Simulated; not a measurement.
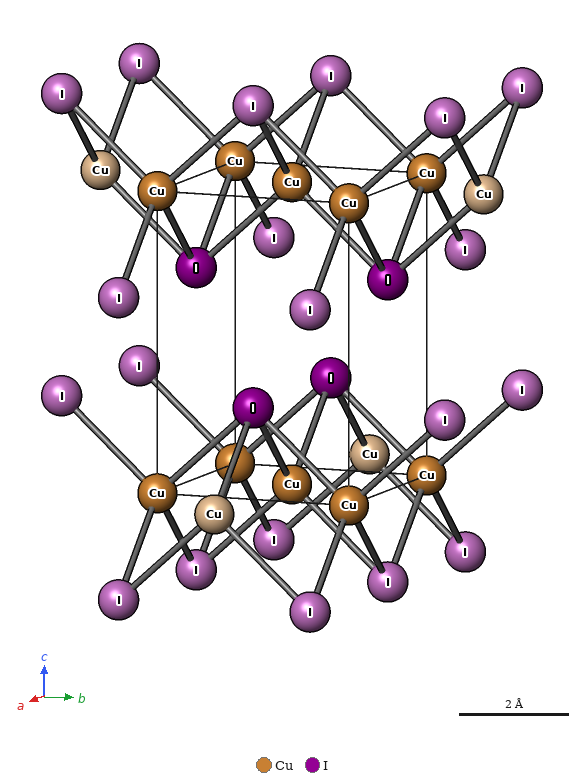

Figure 1. The structure (ball-and-stick view of the cell of the calculation, seen slightly off an axis; neighbours outside the cell are drawn fainter).

## Single-point calculation, with input and output: CuI

The run: single-point calculation of CuI (P4/nmm, 4 atoms in the cell). Method and program: DFT, PBEsol, all-electron LAPW, Dirac equation with spin-orbit coupling; levels at fixed fractional wave vectors of a strained or displaced cell.

The structure derives from an entry of the Crystallography Open Database. It belongs to a series of runs on one base structure; here: under 10 GPa.

The program's output:
```
LAPW: plane waves up to 9.246 Å⁻¹, error target 5.0e-4 eV per atom; Dirac's equation on spinors; Cu in spheres of 1.264 Å, 19 of its electrons in bands; I in spheres of 1.293 Å, 25 of its electrons in bands (how accurate: hamiltonian.pseudopotentials.lapw.basis_error, Limitations)
Engine: dft, x86_64-unknown-linux-gnu
Pseudopotentials: kind: all_electron
Pseudopotential: Cu, LAPW, valence charge 19, lapw/all_electron/dirac/gaussian/Cu, Dirac's equation, gaussian nucleus
Pseudopotential: I, LAPW, valence charge 25, lapw/all_electron/dirac/gaussian/I, Dirac's equation, gaussian nucleus
Functional definition: PBEsol
  exchange = pbesol_x
  correlation = pbesol_c
davidson cushion auto → on  (no smearing: the cushion is to keep the highest requested band from converging to the state above it; pin scf.eigensolver.cushion to override)
non-collinear run that drives no moment, with spin-orbit: no starting moment large enough to seed its density (crystal.atoms[].spin), no starting occupations that ask for one, no magnetisation constraint and no magnetic field, so the semilocal B_xc is pinned to zero
Crystal: 4 atoms, lattice volume = 81.690 Å³
Basis set: ecut = 325.7257743510897 eV, 1089 PW (Γ), exchange–correlation at level 2
Bands: 106, of which v1, the nominal top of the filled ones, is band 88 counted from 1 (87 counted from 0)
Symmetry: 16 space group operations + 16 with time reversal
Magnetic group: BNS 129.412 (UNI 1072), of the structure as read, at distance tolerance 4.3e-5 Å
k-points: 30 of 144
Non-local potential: Cu, projectors of the file, none
Non-local potential: I, projectors of the file, none
Initial density: superposition of atomic densities (chi_scale 0.1, normalization cell, long waves kept (reshape's long-wave potential 0.13 eV rms))
Initial wavefunctions: plane waves of lowest kinetic energy (no species holds an atomic orbital)
Functional: x = pbesol(κ = 0.804, μ = 0.12345679012345678), c = pbesol(β = 0.046)
iter 1 solved again at ethr=5.02e-4 eV; its pass at ethr=1.00e-1 eV (dr2=4.42e-1 eV) is discarded
SCF iter   1: F=—  HF=-477265.650524 eV  |F-HF|=—  |Δ(HF+E_count)|=         —  Δρ=2.45e-2  dr2=4.44e-1  dr2_m=0.00e0 (ungated)  ethr=5.02e-4  |M|=0.00e0 ∫|m|=0.00e0 μB  β_m=0.30  ⟨swp⟩=2.8  Hψ=21214  notcnv=0
preconditioner: auto → Resta (q_TF=auto, 2.762 Å⁻¹)  ε∞=7.1  [insulator: Δε(μ)=0.594 eV  Ē_g=9.982 eV  n_scr=28 (ndim 8)  ℏωp=24.7 eV  f_vac=0.051  ε∞_Penn≈7.1]
spin=Noncollinear: Resta preconditioning applied to the charge; magnetization (m_x, m_y, m_z) channels mix plain (no charge-response kernel on spin).
SCF iter   2: F=—  HF=-477265.131056 eV  |F-HF|=—  |Δ(HF+E_count)|=   5.19e-1  Δρ=1.20e-2  dr2=5.63e-1  dr2_m=0.00e0 (ungated)  ethr=5.02e-4  |M|=0.00e0 ∫|m|=0.00e0 μB  β_m=0.25  ⟨swp⟩=3.0  Hψ=10824  notcnv=0
SCF iter   3: F=—  HF=-477264.728960 eV  |F-HF|=—  |Δ(HF+E_count)|=   4.02e-1  Δρ=9.06e-3  dr2=1.85e-1  dr2_m=0.00e0 (ungated)  ethr=5.02e-4  |M|=0.00e0 ∫|m|=0.00e0 μB  β_m=0.56  ⟨swp⟩=2.1  Hψ=9514  notcnv=0
iter 4 solved again at ethr=1.41e-5 eV; its pass at ethr=2.11e-4 eV (dr2=1.24e-2 eV) is discarded
SCF iter   4: F=—  HF=-477264.674965 eV  |F-HF|=—  |Δ(HF+E_count)|=         —  Δρ=3.42e-3  dr2=1.25e-2  dr2_m=0.00e0 (ungated)  ethr=1.41e-5  |M|=0.00e0 ∫|m|=0.00e0 μB  β_m=0.66  ⟨swp⟩=2.0  Hψ=16837  notcnv=0
the basis was enlarged: its passes take 3.6 MiB over the memory plan, 1 of 1 planned eigensolver slots
SCF iter   5: F=—  HF=-477264.666802 eV  |F-HF|=—  |Δ(HF+E_count)|=   8.16e-3  Δρ=1.04e-3  dr2=1.29e-3  dr2_m=0.00e0 (ungated)  ethr=1.41e-5  |M|=0.00e0 ∫|m|=0.00e0 μB  β_m=0.79  ⟨swp⟩=3.0  Hψ=9911  notcnv=0
SCF iter   6: F=—  HF=-477264.666410 eV  |F-HF|=—  |Δ(HF+E_count)|=   3.92e-4  Δρ=3.64e-4  dr2=1.68e-4  dr2_m=0.00e0 (ungated)  ethr=1.46e-6  |M|=0.00e0 ∫|m|=0.00e0 μB  β_m=0.84  ⟨swp⟩=3.0  Hψ=9644  notcnv=0
SCF iter   7: F=—  HF=-477264.666432 eV  |F-HF|=—  |Δ(HF+E_count)|=   2.22e-5  Δρ=9.78e-5  dr2=1.11e-5  dr2_m=0.00e0 (ungated)  ethr=1.91e-7  |M|=0.00e0 ∫|m|=0.00e0 μB  β_m=0.82  ⟨swp⟩=3.0  Hψ=9932  notcnv=0
SCF iter   8: F=—  HF=-477264.666432 eV  |F-HF|=—  |Δ(HF+E_count)|=   1.23e-7  Δρ=2.58e-5  dr2=1.22e-6  dr2_m=0.00e0 (ungated)  ethr=1.27e-8  |M|=0.00e0 ∫|m|=0.00e0 μB  β_m=0.84  ⟨swp⟩=3.0  Hψ=10222  notcnv=0
SCF iter   9: F=—  HF=-477264.666431 eV  |F-HF|=—  |Δ(HF+E_count)|=   2.83e-7  Δρ=9.31e-6  dr2=1.20e-7  dr2_m=0.00e0 (ungated)  ethr=1.39e-9  |M|=0.00e0 ∫|m|=0.00e0 μB  β_m=0.92  ⟨swp⟩=3.0  Hψ=10130  notcnv=0
SCF iter  10: F=—  HF=-477264.666431 eV  |F-HF|=—  |Δ(HF+E_count)|=   1.73e-8  Δρ=1.92e-6  dr2=6.32e-9  dr2_m=0.00e0 (ungated)  ethr=1.36e-10  |M|=0.00e0 ∫|m|=0.00e0 μB  β_m=0.88  ⟨swp⟩=3.0  Hψ=10144  notcnv=0
SCF iter  11: F=—  HF=-477264.666431 eV  |F-HF|=—  |Δ(HF+E_count)|=   3.90e-9  Δρ=9.25e-7  dr2=1.47e-9  dr2_m=0.00e0 (ungated)  ethr=1.22e-11 (applied; sched 7.18e-12)  |M|=0.00e0 ∫|m|=0.00e0 μB  β_m=0.87  ⟨swp⟩=3.0  Hψ=9969  notcnv=0
SCF iter  12: F=—  HF=-477264.666431 eV  |F-HF|=—  |Δ(HF+E_count)|=   1.22e-9  Δρ=4.47e-7  dr2=3.29e-10  dr2_m=0.00e0 (ungated)  ethr=1.15e-11 (applied; sched 1.67e-12)  |M|=0.00e0 ∫|m|=0.00e0 μB  β_m=0.84  ⟨swp⟩=2.0  Hψ=9512  notcnv=0
SCF iter  13: F=-477264.666431 eV  HF=-477264.666431 eV  |F-HF|=1.75e-10  |Δ(HF+E_count)|=  9.90e-10  Δρ=1.56e-7  dr2=2.75e-11  dr2_m=0.00e0 (ungated)  ethr=1.15e-11 (applied; sched 1.00e-12)  |M|=0.00e0 ∫|m|=0.00e0 μB  ⟨swp⟩=2.0  Hψ=9512  notcnv=0
SCF 1 converged in 13 iterations: F = -477264.666431 eV  dr2 = 2.75e-11
```

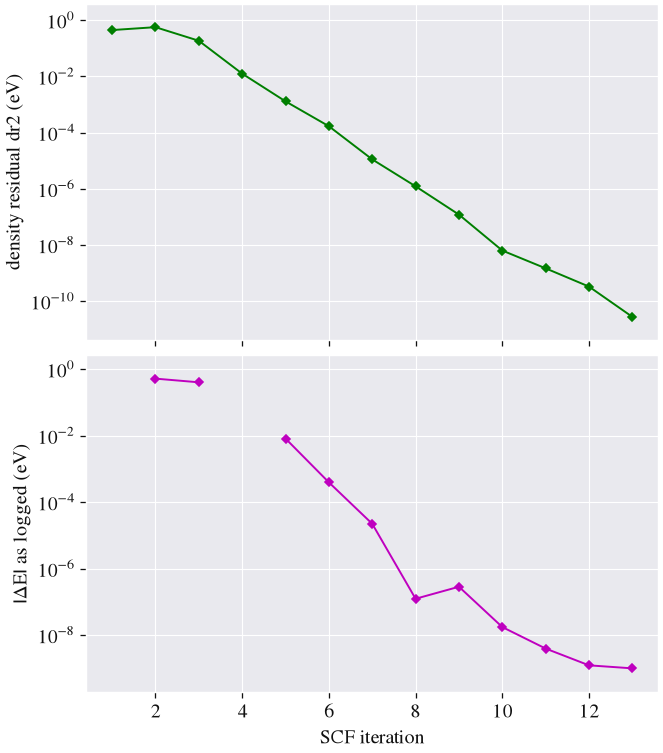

Figure 2. Convergence of the self-consistent field: density residual dr2 and size of the energy change against the SCF iteration. The residual falls almost steadily, with no more than small rises.

```
NSCF: frozen V_eff on 8 k-points
SCF converged after 13 iterations
Magnetization: |M| = 0.0000 μB,  M = (+0.0000, +0.0000, +0.0000) μB
Absolute magnetization: 0.0000 μB (∫|m|)
  site 0: m = (+0.0000, +0.0000, +0.0000) μB, |m| = 0.0000 μB  (R = 1.26 Å)
  site 1: m = (+0.0000, +0.0000, +0.0000) μB, |m| = 0.0000 μB  (R = 1.26 Å)
  site 2: m = (+0.0000, +0.0000, +0.0000) μB, |m| = 0.0000 μB  (R = 1.29 Å)
  site 3: m = (+0.0000, +0.0000, +0.0000) μB, |m| = 0.0000 μB  (R = 1.29 Å)
Free energy (F): -477264.666431 eV
Harris-Foulkes:  -477264.666431 eV  (|F-HF|=1.75e-10)
Internal energy: -477264.666431 eV  (E = F + TS)
E sigma→0 (E₀):  -477264.666431 eV
Fermi energy:    14.987525 eV
--- Per-component energies (eV) ---
  E_band       = -3276.554034
  E_kinetic    = 501981.201292
  E_xc         = -13337.141139
  E_electrostatic = -965908.726585  (all electrons and nuclei)
  E_smearing   = -0.000000  (= −TS)
  E_closure    = 0.000000  (closes the sum)
  E_atoms      = -477252.462264  (free atoms, spherical and without spin; not in F)
  Σ components = -477264.666431   (vs F -477264.666431, Δ=0.00e0)
  Basis errors (estimates in eV, not in F): energy 2.1e-4 per atom: plane waves 1.8e-4 (1.0e-4 summed), levels above the bands 0.0e0, relativity 2.1e-8, radial functions 2.1e-5, core shells 2.1e-8; eigenvalues (radial functions only) 6.9e-7; not estimated: angular momenta, meshes, grids; target (lapw.basis_error) 5.0e-4; muffin-tin radii Cu 1.264 Å, I 1.293 Å
--- Forces (eV/Å), atoms counted from 1 ---
  atom   1  Cu     0.00000000     0.00000000    -0.00000000
  atom   2  Cu     0.00000000     0.00000000     0.00000000
  atom   3  I      0.00000000     0.00000000     0.02726117
  atom   4  I      0.00000000     0.00000000    -0.02726117
  max |Σ_I F_I| component: 6.94e-18 eV/Å
--- Stress (GPa, compression-positive) ---
       10.033525       0.000000       0.000000
        0.000000      10.033525       0.000000
        0.000000       0.000000      10.173029
  P = ⅓ Tr σ = 10.0800 GPa (100.800 kbar)
--- Band table (eV; the first three rows and the last of 30) ---
  k-point 0: bands = ["-161.3870", "-161.3870", "-161.3869", "-161.3869", "-116.1411", "-116.1411", "-116.1410", "-116.1410", "-105.1895", "-105.1895", "-105.1895", "-105.1895", "-105.1518", "-105.1518", "-105.1517", "-105.1517", "-97.6489", "-97.6489", "-97.6444", "-97.6444", "-56.9694", "-56.9694", "-56.9536", "-56.9536", "-54.3882", "-54.3882", "-54.3698", "-54.3698", "-54.3635", "-54.3635", "-54.3572", "-54.3572", "-32.4831", "-32.4831", "-32.4807", "-32.4807", "-32.4381", "-32.4381", "-32.4364", "-32.4364", "-30.7707", "-30.7707", "-30.7699", "-30.7699", "-30.7564", "-30.7564", "-30.7512", "-30.7512", "-30.7127", "-30.7127", "-30.7118", "-30.7118", "-0.9489", "-0.9489", "0.7923", "0.7923", "6.9591", "6.9591", "9.8798", "9.8798", "10.0975", "10.0975", "10.1304", "10.1304", "10.2279", "10.2279", "10.6320", "10.6320", "10.7500", "10.7500", "11.5142", "11.5142", "11.7467", "11.7467", "12.2363", "12.2363", "12.3036", "12.3036", "12.4574", "12.4574", "12.7062", "12.7062", "12.7814", "12.7814", "14.4732", "14.4732", "14.9875", "14.9875", "16.1914", "16.1914", "17.3308", "17.3308", "17.9988", "17.9988", "18.8134", "18.8134", "18.8200", "18.8200", "19.6014", "19.6014", "22.6631", "22.6631", "24.0261", "24.0261", "24.4343", "24.4343"]
  k-point 1: bands = ["-161.3870", "-161.3870", "-161.3869", "-161.3869", "-116.1411", "-116.1411", "-116.1410", "-116.1410", "-105.1895", "-105.1895", "-105.1895", "-105.1895", "-105.1518", "-105.1518", "-105.1517", "-105.1517", "-97.6489", "-97.6489", "-97.6444", "-97.6444", "-56.9694", "-56.9694", "-56.9536", "-56.9536", "-54.3882", "-54.3882", "-54.3698", "-54.3698", "-54.3635", "-54.3635", "-54.3572", "-54.3572", "-32.4830", "-32.4830", "-32.4808", "-32.4808", "-32.4381", "-32.4381", "-32.4363", "-32.4363", "-30.7707", "-30.7707", "-30.7699", "-30.7699", "-30.7564", "-30.7564", "-30.7512", "-30.7512", "-30.7128", "-30.7128", "-30.7117", "-30.7117", "-0.7751", "-0.7751", "0.4874", "0.4874", "7.4553", "7.4553", "9.5028", "9.5028", "9.7749", "9.7749", "9.9794", "9.9794", "10.5765", "10.5765", "10.7352", "10.7352", "11.0316", "11.0316", "11.6088", "11.6088", "11.7700", "11.7700", "12.3216", "12.3216", "12.3309", "12.3309", "12.3864", "12.3864", "12.5584", "12.5584", "12.7740", "12.7740", "13.9082", "13.9082", "14.3274", "14.3274", "17.0062", "17.0062", "17.4384", "17.4384", "18.3680", "18.3680", "18.8969", "18.8969", "19.5542", "19.5542", "19.6752", "19.6752", "21.1001", "21.1001", "23.9180", "23.9180", "24.8818", "24.8818"]
  k-point 2: bands = ["-161.3870", "-161.3870", "-161.3869", "-161.3869", "-116.1411", "-116.1411", "-116.1410", "-116.1410", "-105.1895", "-105.1895", "-105.1895", "-105.1895", "-105.1518", "-105.1518", "-105.1517", "-105.1517", "-97.6489", "-97.6489", "-97.6444", "-97.6444", "-56.9694", "-56.9694", "-56.9536", "-56.9536", "-54.3882", "-54.3882", "-54.3698", "-54.3698", "-54.3635", "-54.3635", "-54.3572", "-54.3572", "-32.4830", "-32.4830", "-32.4808", "-32.4808", "-32.4382", "-32.4382", "-32.4363", "-32.4363", "-30.7707", "-30.7707", "-30.7699", "-30.7699", "-30.7564", "-30.7564", "-30.7513", "-30.7513", "-30.7129", "-30.7129", "-30.7116", "-30.7116", "-0.4626", "-0.4626", "0.0544", "0.0544", "8.4428", "8.4428", "8.6617", "8.6617", "9.5769", "9.5769", "9.8465", "9.8465", "10.7370", "10.7370", "10.8399", "10.8399", "11.3019", "11.3019", "11.7078", "11.7078", "11.7923", "11.7923", "12.1610", "12.1610", "12.3469", "12.3469", "12.5906", "12.5906", "12.7658", "12.7658", "12.9070", "12.9070", "13.2473", "13.2473", "13.5242", "13.5242", "17.6611", "17.6611", "18.2629", "18.2629", "18.3278", "18.3278", "18.8608", "18.8608", "19.0340", "19.0340", "20.4678", "20.4678", "20.6684", "20.6684", "23.6767", "23.6767", "23.8351", "23.8351"]
  k-point 29: bands = ["-161.3869", "-161.3869", "-161.3869", "-161.3869", "-116.1411", "-116.1411", "-116.1411", "-116.1411", "-105.1895", "-105.1895", "-105.1895", "-105.1895", "-105.1518", "-105.1518", "-105.1518", "-105.1518", "-97.6466", "-97.6466", "-97.6466", "-97.6466", "-56.9617", "-56.9617", "-56.9617", "-56.9617", "-54.3808", "-54.3808", "-54.3808", "-54.3808", "-54.3588", "-54.3588", "-54.3588", "-54.3588", "-32.4816", "-32.4816", "-32.4816", "-32.4816", "-32.4361", "-32.4361", "-32.4361", "-32.4361", "-30.7697", "-30.7697", "-30.7697", "-30.7697", "-30.7537", "-30.7537", "-30.7537", "-30.7537", "-30.7105", "-30.7105", "-30.7105", "-30.7105", "0.8109", "0.8109", "0.8109", "0.8109", "8.2056", "8.2056", "8.2056", "8.2056", "8.6886", "8.6886", "8.6886", "8.6886", "9.6631", "9.6631", "9.6631", "9.6631", "11.1294", "11.1294", "11.1294", "11.1294", "11.4058", "11.4058", "11.4058", "11.4058", "11.8638", "11.8638", "11.8638", "11.8638", "12.0992", "12.0992", "12.0992", "12.0992", "13.1101", "13.1101", "13.1101", "13.1101", "18.8040", "18.8040", "18.8040", "18.8040", "19.4473", "19.4473", "19.4473", "19.4473", "20.2017", "20.2017", "20.2017", "20.2017", "20.4678", "20.4678", "20.4678", "20.4678", "27.6813", "27.6813"]
```

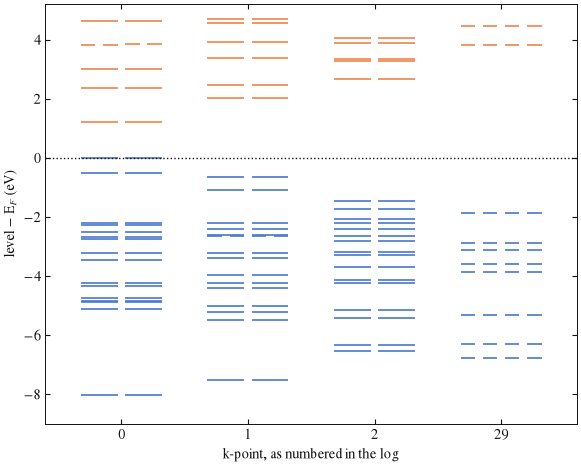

Figure 3. Kohn–Sham levels near the Fermi level (dotted) at the few k-points that the log prints; levels within 0.02 eV of each other stand side by side. Among these points the highest filled and lowest empty levels are 1.20 eV apart, which is the gap on the mesh.

The run was set up as follows.

Input:
```yaml
crystal:
  lattice:
    - [3.8069698774, 0.0, 0.0]
    - [0.0, 3.8069698774, 0.0]
    - [0.0, 0.0, 5.63647329439]
  atoms:
    - { symbol: Cu, position: [0.0, 0.0, 0.0] }
    - { symbol: Cu, position: [0.5, 0.5, 0.0] }
    - { symbol: I, position: [0.0, 0.5, 0.302757503732] }
    - { symbol: I, position: [0.5, 0.0, 0.697242496268] }
kpoints:
  mp_grid: { grid: [6, 6, 4] }
scf:
  occupations: { method: fixed }
  convergence: { dr2_threshold: 1.0e-10 }
hamiltonian:
  xc: pbesol
  pseudopotentials: { kind: all_electron, lapw: { basis_error: 0.0005 } }
magnetization:
  noncollinear: true
  spin_orbit: true
output:
  forces: true
  stress: true
  eigenstates:
    kpoints:
      - [0.0, 0.0, 0.0]
      - [0.0, 0.5, 0.5]
      - [0.5, 0.0, 0.5]
      - [0.0, 0.0, -0.5]
      - [-0.5, -0.5, 0.0]
      - [-0.5, -0.5, -0.5]
      - [0.0, -0.5, 0.0]
      - [-0.5, 0.0, 0.0]
  eigenvalues: true
```

Launched with:
```bash
dft run input.yaml --threads 1 --pin off --max-ram 3072MiB --backend cpu --events-out ev --progress --plain --runs-dir out
```

Results in brief:

- outcome: converged
- space group (tolerance 0.01 Å): P4/nmm (129)
- electrons in bands (core shells apart): 88
- free energy: −477264.6664 eV
- Fermi energy: 14.988 eV
- gap on the k-point mesh: 1.20 eV
- net moment of the cell: 0.00 μB
- integrated absolute moment: 0.00 μB
- pressure: 10.08 GPa
- largest force (length of the vector): 0.027 eV/Å
- hardware: 1 thread of Intel Xeon (Sapphire Rapids), 64 GiB of memory available, shared host
- wall time: 6.4 min
- peak memory: 1.2 GiB

The cell is under a pressure of 10.1 GPa at this level, so it is not at its equilibrium volume.
